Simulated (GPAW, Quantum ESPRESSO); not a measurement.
Consider RbHO (P2_1/m).

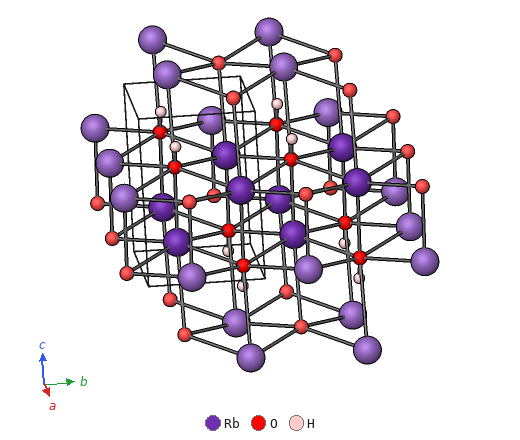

The structure (rubidium purple, oxygen red, hydrogen pink). 2×2×1 cells are drawn. Some periodic images of atoms are drawn too.

```
Rb O H
1.0
     4.17236    0.00000    0.00000
     0.00000    4.15620    0.00000
    -1.45568    0.00000    5.77173
Rb O H
2 2 2
Direct
  0.82666 0.75000 0.71172
  0.17334 0.25000 0.28828
  0.67096 0.75000 0.23011
  0.32904 0.25000 0.76989
  0.52215 0.75000 0.07765
  0.47785 0.25000 0.92235
```

Absorber: atom 3, with 1 H at 0.97 Å, 1 Rb at 2.78 Å, 4 Rb at 2.91 to 3.02 Å and 1 Rb at 3.31 Å (7-fold, site symmetry m). Method: Quantum ESPRESSO XSpectra, LDA, full core hole (charged cell), 12-atom cell with 5.9 Å between holes, 4×4×4 k points, dipole transitions, Lorentzian half width 0.3 eV up to 4 eV, rising linearly to 2.5 eV at 25 eV (counted from xe0, 1.2 eV below the zero used here).

**Question.** Where do the maxima of the O K edge fall?

Main maxima up to 24 eV above the zero (height): 1.3 eV (2.00), 3.1 eV (1.67), 5.8 eV (1.42) and 15.5 eV (0.90). A K edge sees empty p states on the absorber. The total-energy difference plus the lowest empty eigenvalue puts the zero at 534.38 eV. One term is added: -8.83 eV, since the hole is spin-paired here and a spin-polarised one costs that much less in the free atom (computed apart). The photon energy is then 525.55 eV. The functional and the charged cell's background leave an error in such absolute values: in the free atom LDA prices this hole 4.1 eV below PBE (computed apart), and PBE is itself good to a few eV.

The O K spectrum (energy from the lowest empty level; intensity scaled to a mean of 1 over the first 20 eV; the points at xe0, where the cut of filled states can leave a spike, are interpolated; polarised curves are means over the symmetry-equivalent atoms):

```csv
E (eV),isotropic,ε ∥ x,ε ∥ y,ε ∥ z
-2.0,0.05,0.04,0.02,0.08
-0.5,0.13,0.09,0.04,0.26
1.0,1.53,0.88,0.16,3.55
2.5,1.56,1.35,1.26,2.07
4.0,1.29,1.19,1.18,1.52
5.5,1.34,1.34,1.11,1.58
7.0,1.14,1.03,1.03,1.34
8.5,1.07,1.05,0.69,1.47
10.0,0.85,0.77,0.62,1.15
11.5,0.81,0.70,0.76,0.97
13.0,0.82,0.74,0.78,0.93
14.5,0.87,0.84,0.82,0.94
16.0,0.90,0.88,0.82,0.98
17.5,0.80,0.77,0.73,0.91
19.0,0.74,0.71,0.69,0.82
20.5,0.72,0.70,0.70,0.77
22.0,0.72,0.71,0.72,0.73
23.5,0.71,0.71,0.72,0.70
25.0,0.69,0.69,0.70,0.67
26.5,0.66,0.67,0.66,0.65
28.0,0.63,0.64,0.62,0.63
29.5,0.60,0.62,0.59,0.59
31.0,0.58,0.59,0.57,0.57
```

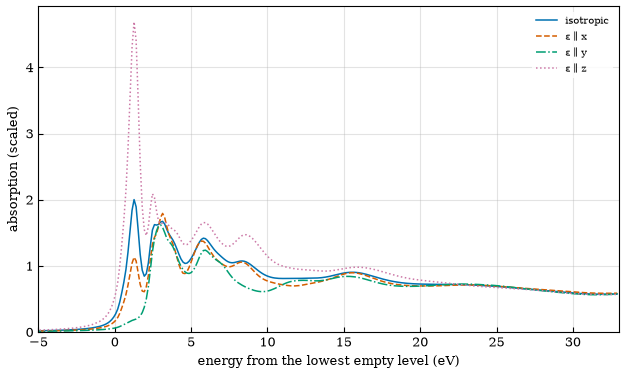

The O K edge.

The holes are only 5.9 Å apart, so the shape is probably not converged with cell size; no larger cell was run here. The structure is a computed Materials Project entry and may be a hypothetical form.

Run times and hardware (LDA, RbHO, cutoff 50 Ry), on shared hosts:

| program | run | atoms | k-mesh | core hole | hardware | wall time |
| --- | --- | --- | --- | --- | --- | --- |
| Quantum ESPRESSO's pw.x | SCF | 6 | 7×7×5 | – | 4 MPI ranks of Arm Neoverse V2 | 32 s |
| Quantum ESPRESSO's pw.x | SCF | 12 | 3×3×3 | FCH | 4 MPI ranks of Arm Neoverse V2 | 27 s |
| Quantum ESPRESSO's xspectra.x | a stored spectrum broadened anew | 12 | 4×4×4 | FCH | 1 thread of Arm Neoverse V2 | 3.6 s |

Each time is that of one step. Some steps read the files of earlier runs, which need not all be listed here.

[Banner, clock and machine lines of the logs are left out without a mark of their own.]

[Logs are printed without paths, hosts, clocks, repeated set-up lines and the standing remarks that a program may print on its own settings, such as how far it seeks lower states.]

[Hosts, paths, dates, database ids (printed as entryN), source tags and the programs' standing remarks are cut or masked in the printed files.]

[Lists of maxima count a maximum above −3 eV only where it reaches 4 % of the highest in the window and stands out from its surroundings by 2 % of it (1.5 % where it reaches 55 %); shoulders and weaker maxima are passed over, and of the rest the first, up to two pre-edge ones and the few strongest are named.]

[This study's Quantum ESPRESSO runs used version 7.5.]
